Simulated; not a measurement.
**Single-point calculation, with input and output: PbS**

PbS (4 atoms in the cell), computed with DFT, PBE, plane waves, PAW, no spin polarisation.

The structure derives from an entry of the Crystallography Open Database. The geometry comes from this level: r2scan-rvv10 (a point of a series of strains). It belongs to a series of runs on one base structure; here: uniaxial_z strain +1.2%. Figures and captions count atoms from 1; the log counts them from 0 in places.

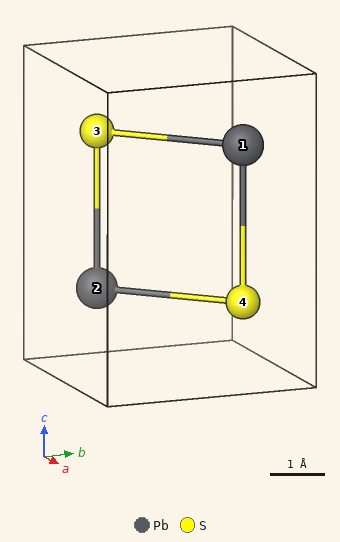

*The input geometry (ball-and-stick view of the cell of the calculation, seen slightly off an axis; atoms are numbered from 1 in the order of the input). An atom can appear more than once, as a periodic image.*

Near neighbours in the periodic cell (some may lie outside the picture): Pb has 6 S at 2.97 to 3.01 Å; S has 6 Pb at 2.97 to 3.01 Å.

### Results in brief

| quantity | value |
| --- | --- |
| outcome | converged |
| space group (tolerance 0.01 Å) | I4/mmm (139) |
| electrons treated | 40 |
| free energy | −25619.1201 eV |
| Fermi energy | 8.373 eV |
| band gap | 0.41 eV |
| pressure | 1.24 GPa |
| largest force (length of the vector) | under 0.001 eV/Å |
| hardware | 4 threads of Arm Neoverse N1, 54 GiB of memory available, shared host |
| wall time | 5 s (CPU time 18 s) |
| peak memory | 0.44 GiB |

### Notes

Spin–orbit coupling is left out, which matters for Pb.

### The input
```yaml
crystal:
  lattice:
    - [2.9546766125, -2.9689065328, 0.2919334187]
    - [2.9546766125, 2.9689065328, 0.2919334187]
    - [-0.5836033582, 0.0, 5.9955110515]
  atoms:
    - { symbol: Pb, position: [0.749984829, 0.749984829, 0.7500022824] }
    - { symbol: Pb, position: [0.250015171, 0.250015171, 0.2499977176] }
    - { symbol: S, position: [0.2500755424, 0.2500755424, 0.750027957] }
    - { symbol: S, position: [0.7499244576, 0.7499244576, 0.249972043] }
kpoints:
  mp_grid: { grid: [6, 6, 4] }
  band_path:
    path:
      - [0.0, 0.0, 0.0]
      - [0.0, 0.0, 0.5]
      - [-0.4998273751, 0.4998273751, 0.5]
      - [-0.5, 0.5, 0.0]
      - [-0.5, 0.0, 0.5]
      - [-0.5, 0.0, 0.0]
      - [0.0, 0.5, 0.5]
    npoints: 1
hamiltonian:
  xc: pbe
scf:
  occupations: { method: fermi_dirac, width: 0.02 }
  n_extra_bands: 5
output:
  forces: true
  stress: true
  eigenvalues: true
```

Run as:
```bash
dft run input.yaml --threads 4 --pin off --max-ram 3686MiB --backend cpu --events-out ev --progress --plain --runs-dir out
```

### Output
```
scf.n_extra_bands = 5 over 20 filled bands (N_el = 40.0): the run solves 25 bands
Engine: dft, aarch64-unknown-linux-gnu
Pseudopotentials: kind: paw
Pseudopotential: Pb, paw, valence charge 14, recommended cutoff 420 eV (normal), Pb.paw
Pseudopotential: S, paw, valence charge 6, recommended cutoff 420 eV (normal), S.paw
Functional definition: PBE
  parameter kappa = 0.804
  parameter beta = 0.06672455060314922
  exchange = pbe_x(kappa = kappa, mu = beta*pi^2/3)
  correlation = pbe_c(beta = beta)
Crystal: 4 atoms, lattice volume = 106.199 Å³
Basis set: ecut = 420 eV, 2057 PW (Γ), exchange–correlation on 60×60×90 points (8 copies of the dense FFT grid, shifted against one another)
Bands: 25, of which v1, the nominal top of the filled ones, is band 20 counted from 1 (19 counted from 0)
Symmetry: 4 space group operations
Space group: C2/m (ITA 12), of the structure as read, at distance tolerance 4.7e-5 Å
k-points: 47 of 144
Non-local potential: Pb, projectors of the file, l = 0: 2, l = 1: 2, l = 2: 2, l = 3: 2
Non-local potential: S, projectors of the file, l = 0: 2, l = 1: 2, l = 2: 2
PAW form: soft (Blöchl's): semilocal exchange-correlation on the pseudo side does not see the compensation charge
PAW one-centre angular grid: Pb, 590 points (default); XC on 64 Gauss nodes
PAW one-centre angular grid: S, 110 points (default); XC on 64 Gauss nodes
Initial density: superposition of atomic densities (neutral atoms: chi_scale 0, normalization atom), corrected by the library's trained network
Initial wavefunctions: pseudopotential atomic-orbital guess
Functional: x = pbe(κ = 0.804, μ = 0.2195149727645171), c = pbe(β = 0.06672455060314922)
SCF iter   1: F=—  HF=-25619.122612 eV  |F-HF|=—  |Δ(HF+E_count)|=         —  Δρ=8.71e-4  dr2=1.20e-3  ethr=1.77e-3  ⟨swp⟩=7.8  Hψ=5938  notcnv=0
preconditioner: auto → Resta (q_TF=auto, 2.319 Å⁻¹)  ε∞=3.5  [insulator: Δε(μ)=0.417 eV  Ē_g=14.326 eV  σ=0.020 eV  W_gap=1.00  n_scr=20 (ndim 8)  ℏωp=22.8 eV  f_vac=0.001  D(μ)=0.00/eV (n_scr^D=0)  ε∞_Penn≈3.5]
SCF iter   2: F=—  HF=-25619.120186 eV  |F-HF|=—  |Δ(HF+E_count)|=   2.43e-3  Δρ=4.82e-4  dr2=1.99e-4  ethr=2.99e-6  ⟨swp⟩=2.1  Hψ=2563  notcnv=0  defer=7
SCF iter   3: F=—  HF=-25619.120273 eV  |F-HF|=—  |Δ(HF+E_count)|=   8.68e-5  Δρ=1.64e-4  dr2=2.09e-5  ethr=4.98e-7  ⟨swp⟩=2.0  Hψ=1499  notcnv=0  defer=7
SCF iter   4: F=—  HF=-25619.120112 eV  |F-HF|=—  |Δ(HF+E_count)|=   1.61e-4  Δρ=4.78e-5  dr2=3.05e-6  ethr=5.22e-8  ⟨swp⟩=2.6  Hψ=1547  notcnv=0  defer=7
SCF iter   5: F=—  HF=-25619.120114 eV  |F-HF|=—  |Δ(HF+E_count)|=   2.10e-6  Δρ=1.53e-5  dr2=2.18e-7  ethr=7.63e-9  ⟨swp⟩=2.0  Hψ=1547  notcnv=0  defer=7
SCF iter   6: F=-25619.120114 eV  HF=-25619.120114 eV  |F-HF|=5.88e-9  |Δ(HF+E_count)|=   2.67e-7  Δρ=2.32e-6  dr2=5.22e-9  ethr=2.50e-10  ⟨swp⟩=7.7  Hψ=5609  notcnv=0
SCF 1 converged in 6 iterations: F = -25619.120114 eV  dr2 = 5.22e-9
  greatest PAW one-centre occupation: 0.982 electrons in one spin orbital (limit 2), on the Pb atom at site 1 (counted from 0), in its partial waves of l = 2
```

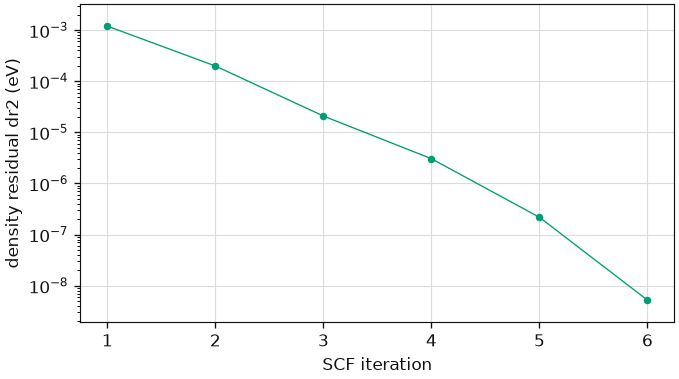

*Convergence of the self-consistent field: density residual dr2 against the SCF iteration.*

The residual falls at every step.

```
NSCF: frozen V_eff on 7 k-points
SCF converged after 6 iterations
Free energy (F): -25619.120114 eV
Harris-Foulkes:  -25619.120114 eV  (|F-HF|=5.88e-9)
Internal energy: -25619.120113 eV  (E = F + TS)
E sigma→0 (E₀):  -25619.120114 eV
Entropy (-TS):   -0.000001 eV (-0.000 meV/atom)
Fermi energy:    8.373436 eV
--- Per-component energies (eV) ---
  E_band       = -119.120861
  E_kinetic    = 786.459005
  E_local      = -2469.184798  (includes V_loc(G=0)·N_el)
  E_nonlocal   = 756.977644
  E_hartree    = 958.870161
  E_xc         = -636.835047
  E_vxc        = -440.652907  (∫ρ·V_xc dr)
  E_paw        = -22006.590784  (= ΣΔE_a)
  E_vpaw       = -670.461675  (= ΣTr[D̂ρ^β])
  E_aug_tail   = 0.000101  (compensation charges beyond the density's cutoff)
  E_ewald      = -3008.816394
  E_smearing   = -0.000001  (= −TS)
  E_closure    = -0.000000  (closes the sum)
  Σ components = -25619.120114   (vs F -25619.120114, Δ=0.00e0)
--- Forces (eV/Å), atoms counted from 1 ---
  atom   1  Pb     0.00022122    -0.00000000     0.00009520
  atom   2  Pb    -0.00022122     0.00000000    -0.00009520
  atom   3  S     -0.00044358     0.00000000    -0.00015070
  atom   4  S      0.00044358    -0.00000000     0.00015070
  max |Σ_I F_I| component: 5.42e-20 eV/Å
--- Stress (GPa, compression-positive) ---
        1.678707       0.000000       0.101259
        0.000000       1.692427       0.000000
        0.101259       0.000000       0.356409
  P = ⅓ Tr σ = 1.2425 GPa (12.425 kbar)
--- Band table (eV; the first three rows and the last of 47) ---
  k-point 0: bands = ["-8.7525", "-8.6461", "-8.6283", "-8.6283", "-8.6235", "-8.6165", "-8.6047", "-8.5821", "-8.5732", "-8.5731", "-5.2657", "-3.7186", "1.0600", "2.1184", "3.1446", "4.8630", "4.8636", "6.0486", "6.0488", "6.1622", "12.1429", "13.1284", "13.4449", "13.4461", "13.5810"]
  k-point 1: bands = ["-8.7258", "-8.6427", "-8.6285", "-8.6268", "-8.6205", "-8.6205", "-8.6014", "-8.5854", "-8.5815", "-8.5815", "-5.0954", "-4.0146", "0.8801", "1.6735", "4.2745", "5.0237", "5.0242", "5.8624", "5.8629", "6.8472", "11.1030", "12.3561", "12.4904", "13.1369", "13.1379"]
  k-point 2: bands = ["-8.6698", "-8.6697", "-8.6347", "-8.6347", "-8.6014", "-8.6014", "-8.6013", "-8.6013", "-8.5934", "-8.5934", "-4.6165", "-4.6159", "1.0565", "1.0574", "5.4297", "5.4301", "5.4302", "5.4306", "6.4028", "6.4039", "10.5800", "10.5818", "12.9914", "12.9920", "13.1628"]
  k-point 46: bands = ["-8.7127", "-8.7127", "-8.6142", "-8.6142", "-8.6142", "-8.6141", "-8.6113", "-8.6113", "-8.5624", "-8.5624", "-3.6041", "-3.6041", "0.3406", "0.3406", "3.8424", "3.8426", "3.8429", "3.8430", "7.1162", "7.1162", "10.3223", "10.3223", "12.8890", "12.8895", "12.8903"]
```

### File bands.tsv
```
# k_distance	band_0	band_1	band_2	band_3	band_4	band_5	band_6	band_7	band_8	band_9	band_10	band_11	band_12	band_13	band_14	band_15	band_16	band_17	band_18	band_19	band_20	band_21	band_22	band_23	band_24
# fermi_ev = 8.373436
# lock_threshold_ev = 1e-6
# [0, 0, 0] at k_distance = 0.000000
# [0, 0, 0.5] at k_distance = 0.521526
# [-0.4998273751, 0.4998273751, 0.5] at k_distance = 1.579326
# [-0.5, 0.5, 0] at k_distance = 2.100853
# [-0.5, 0, 0.5] at k_distance = 3.013331
# [-0.5, 0, 0] at k_distance = 3.534858
# [0, 0.5, 0.5] at k_distance = 4.713834
# levels_relative_to = fermi_ev
# free_energy_ev = -25619.120114
# largest_residual_norms_ev = 1.877e-4 1.702e-4 1.585e-4 1.657e-4 1.616e-4 1.830e-4 9.753e-4 1.749e-4 1.493e-4 1.510e-4 7.720e-4 6.639e-4 8.147e-4 7.942e-4 1.795e-3 1.479e-3 1.674e-3 1.586e-3 1.739e-3 1.719e-3 1.532e-3 1.874e-3 1.146e-3 1.916e-3 1.783e-3
0.000000	-17.125945	-17.019488	-17.001772	-17.001749	-16.996892	-16.989973	-16.978132	-16.955556	-16.946587	-16.946551	-13.639109	-12.092084	-7.313390	-6.255056	-5.228836	-3.510399	-3.509862	-2.324823	-2.324612	-2.211247	3.769481	4.754978	5.071477	5.072646	5.207541
0.521526	-17.043217	-17.043172	-17.008182	-17.008180	-16.974809	-16.974802	-16.974778	-16.974771	-16.966847	-16.966846	-12.989908	-12.989316	-7.316924	-7.316055	-2.943718	-2.943307	-2.943205	-2.942797	-1.970666	-1.969511	2.206516	2.208384	4.617952	4.618555	4.789411
1.579326	-17.086118	-17.086118	-16.987620	-16.987610	-16.987591	-16.987582	-16.984755	-16.984754	-16.935789	-16.935789	-11.977560	-11.977558	-8.032834	-8.032829	-4.531008	-4.530878	-4.530552	-4.530426	-1.257249	-1.257239	1.948827	1.948839	4.515562	4.516036	4.516891
2.100853	-17.124437	-17.124436	-17.025840	-17.025821	-16.962105	-16.962090	-16.947362	-16.947331	-16.935798	-16.935798	-12.014297	-12.014026	-7.385271	-7.385000	-5.256565	-5.256462	-3.609694	-3.609552	-3.464320	-3.464270	3.713261	3.713454	5.239634	5.240516	5.373452
3.013331	-17.018677	-17.018673	-17.012844	-17.012476	-16.997101	-16.996865	-16.955965	-16.955903	-16.951904	-16.951801	-12.443154	-12.441483	-8.940697	-8.935568	-1.926790	-1.921704	-1.894944	-1.892997	-0.210157	-0.204828	0.203860	0.211496	1.753896	1.763799	1.838651
3.534858	-17.029594	-17.029520	-16.995734	-16.995728	-16.989926	-16.989915	-16.972681	-16.972665	-16.964782	-16.964781	-12.503187	-12.502074	-8.369913	-8.368537	-3.738378	-3.737016	-1.999613	-1.998556	-0.901041	-0.900950	1.247312	1.247395	2.260782	2.262355	3.918437
4.713834	-17.018677	-17.018673	-17.012844	-17.012476	-16.997101	-16.996865	-16.955965	-16.955903	-16.951904	-16.951801	-12.443154	-12.441483	-8.940697	-8.935568	-1.926790	-1.921704	-1.894944	-1.892997	-0.210157	-0.204828	0.203860	0.211496	1.753896	1.763799	1.838651
```
